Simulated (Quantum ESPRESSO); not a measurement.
## Energy of Bi along an even scaling of the cell

System: Bi (1 atom in the cell).
Method: Kohn-Sham DFT of a periodic cell, SCAN with rVV10, SG15 PBE 1.2, no spin polarisation (Quantum ESPRESSO 7.5).

The 7 runs differ only in the geometry, by an even scaling of the cell at fixed fractional positions. The structure derives from a Materials Project entry.

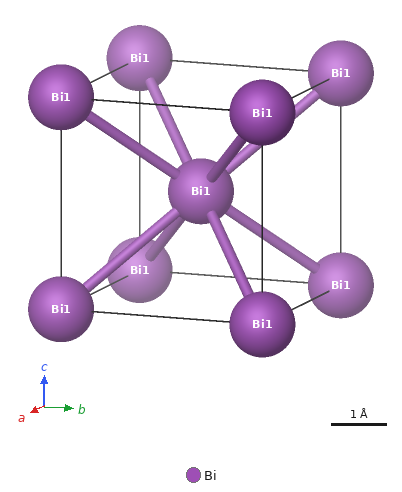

Figure 1. The structure of run 4 (ball-and-stick view of the cell 2 times as large as that of the calculation, set on its symmetry axes, seen slightly off an axis; atoms are numbered from 1 in the order of the input).

### Input of run 4
```
&CONTROL
  calculation = 'scf'
  prefix = 'pwscf'
  outdir = './tmp'
  pseudo_dir = './pseudo'
  tprnfor = .true.
  tstress = .true.
  disk_io = 'nowf'
/
&SYSTEM
  ibrav = 0
  nat = 1
  ntyp = 1
  ecutwfc = 66
  nbnd = 13
  input_dft = 'XC-000I-000I-000I-000I-263L-267L-vv10'
  occupations = 'smearing'
  smearing = 'fd'
  degauss = 0.00367493
  nosym = .true.
  nr1 = 36
  nr2 = 36
  nr3 = 36
/
&ELECTRONS
  conv_thr = 1d-08
  electron_maxstep = 120
  mixing_beta = 0.5
/
ATOMIC_SPECIES
Bi   208.9804 Bi_ONCV_PBE-1.2.upf
CELL_PARAMETERS angstrom
  -1.9814305318    1.9814305318    1.9814305318
   1.9814305318   -1.9814305318    1.9814305318
   1.9814305318    1.9814305318   -1.9814305318
ATOMIC_POSITIONS crystal
Bi     0.0000000000    0.0000000000    0.0000000000
K_POINTS automatic
7 7 7 0 0 0
```

Command:
```bash
OMP_NUM_THREADS=1 mpirun -n 2 pw.x -nk 2 -in pw.in > pw.out
```

Run 6 differs from it as follows:
```diff
-  -1.9814305318    1.9814305318    1.9814305318
-   1.9814305318   -1.9814305318    1.9814305318
-   1.9814305318    1.9814305318   -1.9814305318
+  -2.0075049763    2.0075049763    2.0075049763
+   2.0075049763   -2.0075049763    2.0075049763
+   2.0075049763    2.0075049763   -2.0075049763
```

### Results, with one run withheld

```tsv
run	volume per atom (Å³)	free energy per atom, from the lowest run given (meV)	pressure (GPa)
1	29.250	10.38	2.79
2	29.872	2.46	1.29
3	30.495	0.00	−0.03
4	31.117	2.38	−1.21
5	31.739	9.01	−2.23
6	32.362	?	?
7	32.984	32.87	−3.88
```

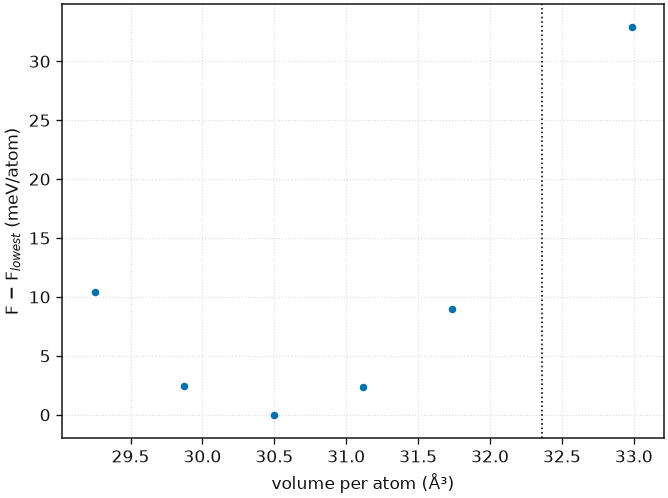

Figure 2. Free energy per atom of the runs given; the dotted line marks run 6.

Fit the runs given and predict run 6.

A cubic polynomial in V^(−2/3) (the Birch–Murnaghan form), fitted to the 6 runs given, misses them by at most 0.01 meV per atom. With x = V^(−2/3) − 0.10162 Å⁻², it reads F = 0.90543 − 2100.4 x + 1.2184e+06 x² + 8.7656e+06 x³ (meV per atom). At run 6 it gives 19.32 meV per atom, and the run itself gives 19.34. The slope of the fit gives a pressure −dF/dV of −3.09 GPa there, and the run prints −3.11 GPa. The fit has its minimum at 30.484 Å³ per atom, where V d²F/dV² gives 60.9 GPa: the bulk modulus at this level, since symmetry fixes the shape and the positions.

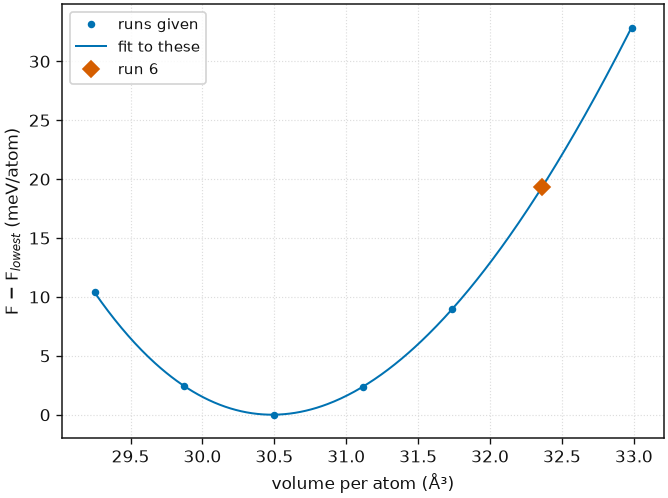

Figure 3. The fit and the withheld run.

### Some lines of the output (run 6)
```
[...]
     number of k points=   172  Fermi-Dirac smearing, width (Ry)=  0.0037
     total energy              =    -135.06127053 Ry
     total energy              =    -135.27596792 Ry
     total energy              =    -135.28547049 Ry
     total energy              =    -135.28634975 Ry
     total energy              =    -135.28645372 Ry
     total energy              =    -135.28645349 Ry
     total energy              =    -135.28645432 Ry
     total energy              =    -135.28645438 Ry
     the Fermi energy is    11.2911 ev
!    total energy              =    -135.28645438 Ry
     The total energy is F=E-TS. E is the sum of the following terms:
     Computing stress (Cartesian axis) and pressure
          total   stress  (Ry/bohr**3)                   (kbar)     P=      -31.13
```

Notes: Further notes kept with the run: potentials made for another functional. Points of doubt noted for this run: coarse mesh; potentials made for another functional. Spin–orbit coupling is left out, which matters for Bi.

Timing: 7 timed runs behind this needed 2 to 2.3 min of wall time each (median 2.1 min), on 2 MPI ranks of Arm Neoverse V1. The hosts were shared, so the times are rough.
